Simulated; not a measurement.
# GeN+ (triplet): PBE, r2SCAN over a scan of the distance Ge1–N2, cc-pVDZ

How well do these functionals follow the top wave-function level for GeN+ (triplet) over a scan of the distance Ge1–N2?

Computed with an electronic-structure code, Gaussian basis. Level: cc-pVDZ, all electrons in the functionals.

To be run: PBE, r2SCAN, at 1.500 Å; 1.729 Å; 1.901 Å; 2.111 Å; 2.363 Å; 2.638 Å; 3.094 Å; 3.478 Å; 4.132 Å; 5.019 Å; 6.577 Å.

3 further runs of the same task are left out: 2 for a known fault of the program, 1 that didn't finish. Runs told in other sessions of the task aren't counted.

## Step 1: What is computed

The geometry derives from a PBE0/def2-TZVP stationary point (not a proven minimum). One bond is set to the value named and the two fragments are kept rigid. No spin-orbit coupling is included. The filled d shell of Ge may be among the frozen orbitals whatever the setting's name suggests.

2 atoms, charge 1, spin multiplicity 3.

Atoms are counted from 1 here; the program's logs count them from 0.

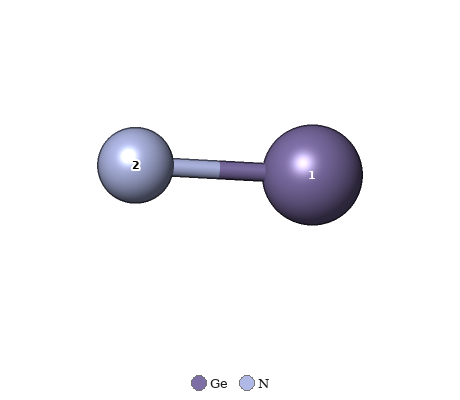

The structure; germanium purple, nitrogen light blue; atoms are numbered from 1 in the order of the file.

No dispersion term is added.

The geometry shown and the zero of energy belong to the point 1.901 Å. The yardstick, FCI, and other wave-function levels (R restricted, U unrestricted, valence and pair active spaces) come from earlier runs.

## Step 2: PBE, 1.500 Å

in.yaml

```yaml
crystal:
  periodic: [false, false, false]
  atoms:
    - {symbol: Ge, position_ang: [0.000000, 0.000000, 0.000000]}
    - {symbol: N, position_ang: [0.000000, 0.000000, 1.500000]}
basis:
  gaussian: {orbitals: cc-pVDZ}
total_charge: 1
magnetization: {spin_polarized: true, initial_magnetization: 2}
hamiltonian: {xc: {name: PBE}}
output: {orbitals: {seedname: orbitals}}
```

Run with:

```sh
dft run in.yaml --threads 1 --pin off --events-out ev --progress --plain --max-ram 4096MiB --backend cpu
```

The log of the run:

```text
Functional definition: PBE
  name "PBE"
  cite "Perdew, Burke & Ernzerhof, Phys. Rev. Lett. 77, 3865 (1996) doi:10.1103/PhysRevLett.77.3865"
  parent pbe
  parameter kappa = 0.804
  parameter beta = 0.06672455060314922
  exchange = pbe_x(kappa = kappa, mu = beta*pi^2/3)
  correlation = pbe_c(beta = beta)
470 factors; integrals over basis functions are off by at most 6.2e-4 eV
mean field evaluation 1: about -57958.7041 eV, gradient 6.5e1 eV
mean field evaluation 2: about -57842.6911 eV, gradient 1.1e2 eV
mean field evaluation 4: about -57980.0427 eV, gradient 2.0e1 eV
mean field evaluation 8: about -57982.4575 eV, gradient 5.8e-2 eV
mean field evaluation 16: about -57982.4503 eV, gradient 7.7e-6 eV
mean field evaluation 32: about -57981.2474 eV, gradient 9.9e-1 eV
mean field -57982.45033160 eV, -2130.8157477698 hartree, gradient 7.7e-6 eV, S^2 2.005900; 5 other end points of the search recorded, 0 dependent functions left out
reference -57982.45035473 eV, -2130.8157486198 hartree; 20, 18 occupied and 21, 23 virtual orbitals, 470 factors
Total energy: -57982.45035473 eV, -2130.8157486198 hartree
```

Wall time 1.9 s (1 thread of AMD EPYC 7R13, shared host).

From the report: ⟨S²⟩ of the determinant 2.006 (pure triplet: 2.00).

## Step 3: PBE, 1.729 Å

in.yaml, as its differences from that of step 2:

```diff
@@ -4,3 +4,3 @@
     - {symbol: Ge, position_ang: [0.000000, 0.000000, 0.000000]}
-    - {symbol: N, position_ang: [0.000000, 0.000000, 1.500000]}
+    - {symbol: N, position_ang: [0.000000, 0.000000, 1.729000]}
 basis:
```

Launched as before.

The log of the run:

```text
Functional definition: PBE
  name "PBE"
  cite "Perdew, Burke & Ernzerhof, Phys. Rev. Lett. 77, 3865 (1996) doi:10.1103/PhysRevLett.77.3865"
  parent pbe
  parameter kappa = 0.804
  parameter beta = 0.06672455060314922
  exchange = pbe_x(kappa = kappa, mu = beta*pi^2/3)
  correlation = pbe_c(beta = beta)
465 factors; integrals over basis functions are off by at most 4.8e-4 eV
mean field evaluation 1: about -57958.2956 eV, gradient 6.5e1 eV
mean field evaluation 2: about -57828.5469 eV, gradient 1.1e2 eV
mean field evaluation 4: about -57981.2278 eV, gradient 2.2e1 eV
mean field evaluation 8: about -57984.2349 eV, gradient 3.0e-1 eV
mean field evaluation 16: about -57984.2358 eV, gradient 2.0e-5 eV
mean field evaluation 32: about -57983.7372 eV, gradient 6.1e0 eV
mean field -57984.23579993 eV, -2130.8813625208 hartree, gradient 2.7e-6 eV, S^2 2.015083; 6 other end points of the search recorded, 0 dependent functions left out
reference -57984.23582324 eV, -2130.8813633774 hartree; 20, 18 occupied and 21, 23 virtual orbitals, 465 factors
Total energy: -57984.23582324 eV, -2130.8813633774 hartree
```

Run time: 2.3 s. Hardware: 1 thread of AMD EPYC 7R13, shared host.

From the report: ⟨S²⟩ of the determinant 2.015 (pure triplet: 2.00).

## Step 4: PBE, 1.901 Å

in.yaml, as its differences from that of step 3:

```diff
@@ -4,3 +4,3 @@
     - {symbol: Ge, position_ang: [0.000000, 0.000000, 0.000000]}
-    - {symbol: N, position_ang: [0.000000, 0.000000, 1.729000]}
+    - {symbol: N, position_ang: [0.000000, 0.000000, 1.901100]}
 basis:
```

Launched as before.

The log of the run:

```text
Functional definition: PBE
  name "PBE"
  cite "Perdew, Burke & Ernzerhof, Phys. Rev. Lett. 77, 3865 (1996) doi:10.1103/PhysRevLett.77.3865"
  parent pbe
  parameter kappa = 0.804
  parameter beta = 0.06672455060314922
  exchange = pbe_x(kappa = kappa, mu = beta*pi^2/3)
  correlation = pbe_c(beta = beta)
465 factors; integrals over basis functions are off by at most 4.7e-4 eV
mean field evaluation 1: about -57956.0913 eV, gradient 6.6e1 eV
mean field evaluation 2: about -57793.9986 eV, gradient 1.1e2 eV
mean field evaluation 4: about -57983.7549 eV, gradient 8.9e0 eV
mean field evaluation 8: about -57984.5384 eV, gradient 1.8e-2 eV
mean field evaluation 16: about -57984.5351 eV, gradient 1.5e-5 eV
mean field evaluation 32: about -57984.2374 eV, gradient 8.0e-7 eV
mean field -57984.53513797 eV, -2130.8923629910 hartree, gradient 4.9e-6 eV, S^2 2.004800; 5 other end points of the search recorded, 0 dependent functions left out
reference -57984.53516202 eV, -2130.8923638745 hartree; 20, 18 occupied and 21, 23 virtual orbitals, 465 factors
Total energy: -57984.53516202 eV, -2130.8923638745 hartree
```

It took 2.3 s on 1 thread of AMD EPYC 7R13, shared host.

From the report: ⟨S²⟩ of the determinant 2.005 (pure triplet: 2.00).

## Step 5: PBE, 2.111 Å

in.yaml, as its differences from that of step 4:

```diff
@@ -4,3 +4,3 @@
     - {symbol: Ge, position_ang: [0.000000, 0.000000, 0.000000]}
-    - {symbol: N, position_ang: [0.000000, 0.000000, 1.901100]}
+    - {symbol: N, position_ang: [0.000000, 0.000000, 2.111000]}
 basis:
```

Launched as before.

The log of the run:

```text
Functional definition: PBE
  name "PBE"
  cite "Perdew, Burke & Ernzerhof, Phys. Rev. Lett. 77, 3865 (1996) doi:10.1103/PhysRevLett.77.3865"
  parent pbe
  parameter kappa = 0.804
  parameter beta = 0.06672455060314922
  exchange = pbe_x(kappa = kappa, mu = beta*pi^2/3)
  correlation = pbe_c(beta = beta)
465 factors; integrals over basis functions are off by at most 5.8e-4 eV
mean field evaluation 1: about -57952.9433 eV, gradient 6.8e1 eV
mean field evaluation 2: about -57769.1638 eV, gradient 1.1e2 eV
mean field evaluation 4: about -57982.5701 eV, gradient 1.4e1 eV
mean field evaluation 8: about -57984.4108 eV, gradient 7.8e-2 eV
mean field evaluation 16: about -57984.4093 eV, gradient 2.5e-5 eV
mean field evaluation 32: about -57983.7394 eV, gradient 5.6e-1 eV
mean field -57984.40933345 eV, -2130.8877397602 hartree, gradient 2.4e-5 eV, S^2 2.008353; 5 other end points of the search recorded, 0 dependent functions left out
reference -57984.40935755 eV, -2130.8877406458 hartree; 20, 18 occupied and 21, 23 virtual orbitals, 465 factors
Total energy: -57984.40935755 eV, -2130.8877406458 hartree
```

Run time: 1.9 s. Hardware: 1 thread of AMD EPYC 7R13, shared host.

From the report: ⟨S²⟩ of the determinant 2.008 (pure triplet: 2.00).

From 1.901 Å: +2.9 kcal/mol.

## Step 6: PBE, 2.363 Å

in.yaml, as its differences from that of step 5:

```diff
@@ -4,3 +4,3 @@
     - {symbol: Ge, position_ang: [0.000000, 0.000000, 0.000000]}
-    - {symbol: N, position_ang: [0.000000, 0.000000, 2.111000]}
+    - {symbol: N, position_ang: [0.000000, 0.000000, 2.363000]}
 basis:
```

Same command.

The log of the run:

```text
Functional definition: PBE
  name "PBE"
  cite "Perdew, Burke & Ernzerhof, Phys. Rev. Lett. 77, 3865 (1996) doi:10.1103/PhysRevLett.77.3865"
  parent pbe
  parameter kappa = 0.804
  parameter beta = 0.06672455060314922
  exchange = pbe_x(kappa = kappa, mu = beta*pi^2/3)
  correlation = pbe_c(beta = beta)
465 factors; integrals over basis functions are off by at most 5.1e-4 eV
mean field evaluation 1: about -57949.6612 eV, gradient 6.9e1 eV
mean field evaluation 2: about -57734.3715 eV, gradient 9.0e1 eV
mean field evaluation 4: about -57939.6806 eV, gradient 7.0e1 eV
mean field evaluation 8: about -57982.9975 eV, gradient 2.1e0 eV
mean field evaluation 16: about -57983.8384 eV, gradient 7.6e-2 eV
mean field evaluation 32: about -57983.1250 eV, gradient 4.3e-6 eV
mean field evaluation 64: about -57983.6515 eV, gradient 1.6e0 eV
mean field -57983.83841485 eV, -2130.8667588883 hartree, gradient 1.3e-5 eV, S^2 2.027451; 8 other end points of the search recorded, 0 dependent functions left out
reference -57983.83843860 eV, -2130.8667597612 hartree; 20, 18 occupied and 21, 23 virtual orbitals, 465 factors
Total energy: -57983.83843860 eV, -2130.8667597612 hartree
```

Run time: 3 s. Hardware: 1 thread of AMD EPYC 7R13, shared host.

From the report: ⟨S²⟩ of the determinant 2.027 (pure triplet: 2.00).

From 1.901 Å: +16.1 kcal/mol.

## Step 7: PBE, 2.638 Å

in.yaml, as its differences from that of step 6:

```diff
@@ -4,3 +4,3 @@
     - {symbol: Ge, position_ang: [0.000000, 0.000000, 0.000000]}
-    - {symbol: N, position_ang: [0.000000, 0.000000, 2.363000]}
+    - {symbol: N, position_ang: [0.000000, 0.000000, 2.638000]}
 basis:
```

The command is unchanged.

The log of the run, shortened:

```text
Functional definition: PBE
  name "PBE"
  cite "Perdew, Burke & Ernzerhof, Phys. Rev. Lett. 77, 3865 (1996) doi:10.1103/PhysRevLett.77.3865"
  parent pbe
[...]
465 factors; integrals over basis functions are off by at most 6.3e-4 eV
[...]
mean field -57983.15713627 eV, -2130.8417223626 hartree, gradient 3.3e-6 eV, S^2 2.147535; 8 other end points of the search recorded, 0 dependent functions left out
reference -57983.15716027 eV, -2130.8417232444 hartree; 20, 18 occupied and 21, 23 virtual orbitals, 465 factors
Total energy: -57983.15716027 eV, -2130.8417232444 hartree
```

Run time: 3.5 s. Hardware: 1 thread of AMD EPYC 7R13, shared host.

From the report: ⟨S²⟩ of the determinant 2.148 (pure triplet: 2.00).

From 1.901 Å: +31.8 kcal/mol.

## Step 8: PBE, 3.094 Å

in.yaml, as its differences from that of step 7:

```diff
@@ -4,3 +4,3 @@
     - {symbol: Ge, position_ang: [0.000000, 0.000000, 0.000000]}
-    - {symbol: N, position_ang: [0.000000, 0.000000, 2.638000]}
+    - {symbol: N, position_ang: [0.000000, 0.000000, 3.094000]}
 basis:
```

Same command.

The log of the run, shortened:

```text
Functional definition: PBE
  name "PBE"
  cite "Perdew, Burke & Ernzerhof, Phys. Rev. Lett. 77, 3865 (1996) doi:10.1103/PhysRevLett.77.3865"
  parent pbe
[...]
465 factors; integrals over basis functions are off by at most 6.8e-4 eV
[...]
mean field -57982.48025385 eV, -2130.8168473924 hartree, gradient 2.3e-6 eV, S^2 2.653842; 10 other end points of the search recorded, 0 dependent functions left out
reference -57982.48027820 eV, -2130.8168482871 hartree; 20, 18 occupied and 21, 23 virtual orbitals, 465 factors
Total energy: -57982.48027820 eV, -2130.8168482871 hartree
```

Run time: 4.6 s. Hardware: 1 thread of AMD EPYC 7R13, shared host.

From the report: ⟨S²⟩ of the determinant 2.654 (pure triplet: 2.00). The determinant of PBE (⟨S²⟩ 2.65) is far from a pure spin state, so its energy mixes those of several spin states; that is harmless only where they are near-degenerate.

From 1.901 Å: +47.4 kcal/mol.

## Step 9: PBE, 3.478 Å

in.yaml, as its differences from that of step 8:

```diff
@@ -4,3 +4,3 @@
     - {symbol: Ge, position_ang: [0.000000, 0.000000, 0.000000]}
-    - {symbol: N, position_ang: [0.000000, 0.000000, 3.094000]}
+    - {symbol: N, position_ang: [0.000000, 0.000000, 3.478000]}
 basis:
```

Launched as before.

The log of the run, shortened:

```text
Functional definition: PBE
  name "PBE"
  cite "Perdew, Burke & Ernzerhof, Phys. Rev. Lett. 77, 3865 (1996) doi:10.1103/PhysRevLett.77.3865"
  parent pbe
[...]
465 factors; integrals over basis functions are off by at most 6.1e-4 eV
[...]
mean field -57982.26349028 eV, -2130.8088814781 hartree, gradient 6.2e-6 eV, S^2 2.917000; 10 other end points of the search recorded, 0 dependent functions left out
reference -57982.26351610 eV, -2130.8088824267 hartree; 20, 18 occupied and 21, 23 virtual orbitals, 465 factors
Total energy: -57982.26351610 eV, -2130.8088824267 hartree
```

It took 4.5 s on 1 thread of AMD EPYC 7R13, shared host.

From the report: ⟨S²⟩ of the determinant 2.917 (pure triplet: 2.00). The determinant of PBE (⟨S²⟩ 2.92) is far from a pure spin state, so its energy mixes those of several spin states; that is harmless only where they are near-degenerate.

From 1.901 Å: +52.4 kcal/mol.

## Step 10: PBE, 4.132 Å

in.yaml, as its differences from that of step 9:

```diff
@@ -4,3 +4,3 @@
     - {symbol: Ge, position_ang: [0.000000, 0.000000, 0.000000]}
-    - {symbol: N, position_ang: [0.000000, 0.000000, 3.478000]}
+    - {symbol: N, position_ang: [0.000000, 0.000000, 4.132000]}
 basis:
```

Launched as before.

The log of the run, shortened:

```text
Functional definition: PBE
  name "PBE"
  cite "Perdew, Burke & Ernzerhof, Phys. Rev. Lett. 77, 3865 (1996) doi:10.1103/PhysRevLett.77.3865"
  parent pbe
[...]
466 factors; integrals over basis functions are off by at most 2.6e-4 eV
[...]
mean field -57982.12350859 eV, -2130.8037372457 hartree, gradient 1.8e-6 eV, S^2 3.002406; 6 other end points of the search recorded, 0 dependent functions left out
reference -57982.12353616 eV, -2130.8037382589 hartree; 20, 18 occupied and 21, 23 virtual orbitals, 466 factors
Total energy: -57982.12353616 eV, -2130.8037382589 hartree
```

It took 3.2 s on 1 thread of AMD EPYC 7R13, shared host.

From the report: ⟨S²⟩ of the determinant 3.002 (pure triplet: 2.00). The determinant of PBE (⟨S²⟩ 3.00) is far from a pure spin state, so its energy mixes those of several spin states; that is harmless only where they are near-degenerate.

From 1.901 Å: +55.6 kcal/mol.

## Step 11: PBE, 5.019 Å

in.yaml, as its differences from that of step 10:

```diff
@@ -4,3 +4,3 @@
     - {symbol: Ge, position_ang: [0.000000, 0.000000, 0.000000]}
-    - {symbol: N, position_ang: [0.000000, 0.000000, 4.132000]}
+    - {symbol: N, position_ang: [0.000000, 0.000000, 5.019000]}
 basis:
```

Launched as before.

The log of the run, shortened:

```text
Functional definition: PBE
  name "PBE"
  cite "Perdew, Burke & Ernzerhof, Phys. Rev. Lett. 77, 3865 (1996) doi:10.1103/PhysRevLett.77.3865"
  parent pbe
[...]
465 factors; integrals over basis functions are off by at most 2.4e-4 eV
[...]
mean field -57982.06008076 eV, -2130.8014063160 hartree, gradient 3.5e-6 eV, S^2 3.003223; 9 other end points of the search recorded, 0 dependent functions left out
reference -57982.06010933 eV, -2130.8014073659 hartree; 20, 18 occupied and 21, 23 virtual orbitals, 465 factors
Total energy: -57982.06010933 eV, -2130.8014073659 hartree
```

It took 3.7 s on 1 thread of AMD EPYC 7R13, shared host.

From the report: ⟨S²⟩ of the determinant 3.003 (pure triplet: 2.00). The determinant of PBE (⟨S²⟩ 3.00) is far from a pure spin state, so its energy mixes those of several spin states; that is harmless only where they are near-degenerate.

From 1.901 Å: +57.1 kcal/mol.

## Step 12: PBE, 6.577 Å

in.yaml, as its differences from that of step 11:

```diff
@@ -4,3 +4,3 @@
     - {symbol: Ge, position_ang: [0.000000, 0.000000, 0.000000]}
-    - {symbol: N, position_ang: [0.000000, 0.000000, 5.019000]}
+    - {symbol: N, position_ang: [0.000000, 0.000000, 6.577000]}
 basis:
```

Same command.

The log of the run, shortened:

```text
Functional definition: PBE
  name "PBE"
  cite "Perdew, Burke & Ernzerhof, Phys. Rev. Lett. 77, 3865 (1996) doi:10.1103/PhysRevLett.77.3865"
  parent pbe
[...]
465 factors; integrals over basis functions are off by at most 2.8e-5 eV
[...]
mean field -57982.06364883 eV, -2130.8015374401 hartree, gradient 2.2e-6 eV, S^2 3.003343; 15 other end points of the search recorded, 0 dependent functions left out
reference -57982.06367840 eV, -2130.8015385269 hartree; 20, 18 occupied and 21, 23 virtual orbitals, 465 factors
Total energy: -57982.06367840 eV, -2130.8015385269 hartree
```

Wall time 32 s (1 thread of AMD EPYC 7R13, shared host).

From the report: ⟨S²⟩ of the determinant 3.003 (pure triplet: 2.00). The determinant of PBE (⟨S²⟩ 3.00) is far from a pure spin state, so its energy mixes those of several spin states; that is harmless only where they are near-degenerate.

From 1.901 Å: +57.0 kcal/mol.

## Step 13: r2SCAN, 1.500 Å

in.yaml

```yaml
crystal:
  periodic: [false, false, false]
  atoms:
    - {symbol: Ge, position_ang: [0.000000, 0.000000, 0.000000]}
    - {symbol: N, position_ang: [0.000000, 0.000000, 1.500000]}
basis:
  gaussian: {orbitals: cc-pVDZ}
total_charge: 1
magnetization: {spin_polarized: true, initial_magnetization: 2}
hamiltonian: {xc: {name: r2SCAN}}
```

The command is unchanged.

The log of the run, shortened:

```text
Functional definition: r2SCAN
  name "r2SCAN"
  cite "Furness, Kaplan, Ning, Perdew & Sun, J. Phys. Chem. Lett. 11, 8208 (2020) doi:10.1021/acs.jpclett.0c02405"
  cite "Furness, Kaplan, Ning, Perdew & Sun, J. Phys. Chem. Lett. 11, 9248 (2020) doi:10.1021/acs.jpclett.0c03077"
  parent r2scan
[...]
470 factors; integrals over basis functions are off by at most 6.2e-4 eV
[...]
mean field -57991.47526466 eV, -2131.1474079424 hartree, gradient 4.6e-5 eV, S^2 2.015285; 2 other end points of the search recorded, 0 dependent functions left out
reference -57991.47527272 eV, -2131.1474082387 hartree; 20, 18 occupied and 21, 23 virtual orbitals, 470 factors
Total energy: -57991.47527272 eV, -2131.1474082387 hartree
```

Run time: 2.5 s. Hardware: 1 thread of AMD EPYC 7R13, shared host.

From the report: ⟨S²⟩ of the determinant 2.015 (pure triplet: 2.00).

## Step 14: r2SCAN, 1.729 Å

in.yaml, as its differences from that of step 13:

```diff
@@ -4,3 +4,3 @@
     - {symbol: Ge, position_ang: [0.000000, 0.000000, 0.000000]}
-    - {symbol: N, position_ang: [0.000000, 0.000000, 1.500000]}
+    - {symbol: N, position_ang: [0.000000, 0.000000, 1.729000]}
 basis:
```

Launched as before.

The log of the run, shortened:

```text
Functional definition: r2SCAN
  name "r2SCAN"
  cite "Furness, Kaplan, Ning, Perdew & Sun, J. Phys. Chem. Lett. 11, 8208 (2020) doi:10.1021/acs.jpclett.0c02405"
  cite "Furness, Kaplan, Ning, Perdew & Sun, J. Phys. Chem. Lett. 11, 9248 (2020) doi:10.1021/acs.jpclett.0c03077"
  parent r2scan
[...]
465 factors; integrals over basis functions are off by at most 4.8e-4 eV
[...]
mean field -57993.17684516 eV, -2131.2099398725 hartree, gradient 3.3e-6 eV, S^2 2.047520; 6 other end points of the search recorded, 0 dependent functions left out
reference -57993.17685326 eV, -2131.2099401700 hartree; 20, 18 occupied and 21, 23 virtual orbitals, 465 factors
Total energy: -57993.17685326 eV, -2131.2099401700 hartree
```

Run time: 8 s. Hardware: 1 thread of AMD EPYC 7R13, shared host.

From the report: ⟨S²⟩ of the determinant 2.048 (pure triplet: 2.00).

## Step 15: r2SCAN, 1.901 Å

in.yaml

```yaml
crystal:
  periodic: [false, false, false]
  atoms:
    - {symbol: Ge, position_ang: [0.000000, 0.000000, 0.000000]}
    - {symbol: N, position_ang: [0.000000, 0.000000, 1.901100]}
basis:
  gaussian: {orbitals: cc-pVDZ}
total_charge: 1
magnetization: {spin_polarized: true, initial_magnetization: 2}
hamiltonian: {xc: {name: r2SCAN}}
output: {forces: true}
```

The command is unchanged.

The log of the run, shortened:

```text
Functional definition: r2SCAN
  name "r2SCAN"
  cite "Furness, Kaplan, Ning, Perdew & Sun, J. Phys. Chem. Lett. 11, 8208 (2020) doi:10.1021/acs.jpclett.0c02405"
  cite "Furness, Kaplan, Ning, Perdew & Sun, J. Phys. Chem. Lett. 11, 9248 (2020) doi:10.1021/acs.jpclett.0c03077"
  parent r2scan
[...]
465 factors; integrals over basis functions are off by at most 4.7e-4 eV
[...]
mean field -57993.46916178 eV, -2131.2206823100 hartree, gradient 7.0e-7 eV, S^2 2.009437; 5 other end points of the search recorded, 0 dependent functions left out
[...]
reference -57993.46916996 eV, -2131.2206826108 hartree; 20, 18 occupied and 21, 23 virtual orbitals, 465 factors
Total energy: -57993.46916996 eV, -2131.2206826108 hartree
Atom 0 at     0.000000     0.000000     0.000000 Å, force     0.000000     0.000000    -0.497084 eV/Å
Atom 1 at     0.000000     0.000000     1.901100 Å, force    -0.000000     0.000000     0.497084 eV/Å
Dipole moment:     0.000000     0.000000    -0.301716 e Å
```

It took 7.5 s on 1 thread of AMD EPYC 7R13, shared host.

From the report: ⟨S²⟩ of the determinant 2.009 (pure triplet: 2.00).

## Step 16: r2SCAN, 2.111 Å

in.yaml, as its differences from that of step 15:

```diff
@@ -4,3 +4,3 @@
     - {symbol: Ge, position_ang: [0.000000, 0.000000, 0.000000]}
-    - {symbol: N, position_ang: [0.000000, 0.000000, 1.901100]}
+    - {symbol: N, position_ang: [0.000000, 0.000000, 2.111000]}
 basis:
```

The command is unchanged.

The log of the run, shortened:

```text
Functional definition: r2SCAN
  name "r2SCAN"
  cite "Furness, Kaplan, Ning, Perdew & Sun, J. Phys. Chem. Lett. 11, 8208 (2020) doi:10.1021/acs.jpclett.0c02405"
  cite "Furness, Kaplan, Ning, Perdew & Sun, J. Phys. Chem. Lett. 11, 9248 (2020) doi:10.1021/acs.jpclett.0c03077"
  parent r2scan
[...]
465 factors; integrals over basis functions are off by at most 5.8e-4 eV
[...]
mean field -57993.27361491 eV, -2131.2134960951 hartree, gradient 2.2e-5 eV, S^2 2.020570; 5 other end points of the search recorded, 0 dependent functions left out
[...]
reference -57993.27362322 eV, -2131.2134964005 hartree; 20, 18 occupied and 21, 23 virtual orbitals, 465 factors
Total energy: -57993.27362322 eV, -2131.2134964005 hartree
Atom 0 at     0.000000     0.000000     0.000000 Å, force     0.000000     0.000000     1.928996 eV/Å
Atom 1 at     0.000000     0.000000     2.111000 Å, force    -0.000000    -0.000000    -1.928996 eV/Å
Dipole moment:     0.000000    -0.000000    -0.394138 e Å
```

Run time: 5.5 s. Hardware: 1 thread of AMD EPYC 7R13, shared host.

From the report: ⟨S²⟩ of the determinant 2.021 (pure triplet: 2.00).

From 1.901 Å: +4.5 kcal/mol.

[end of part 1 of 2]
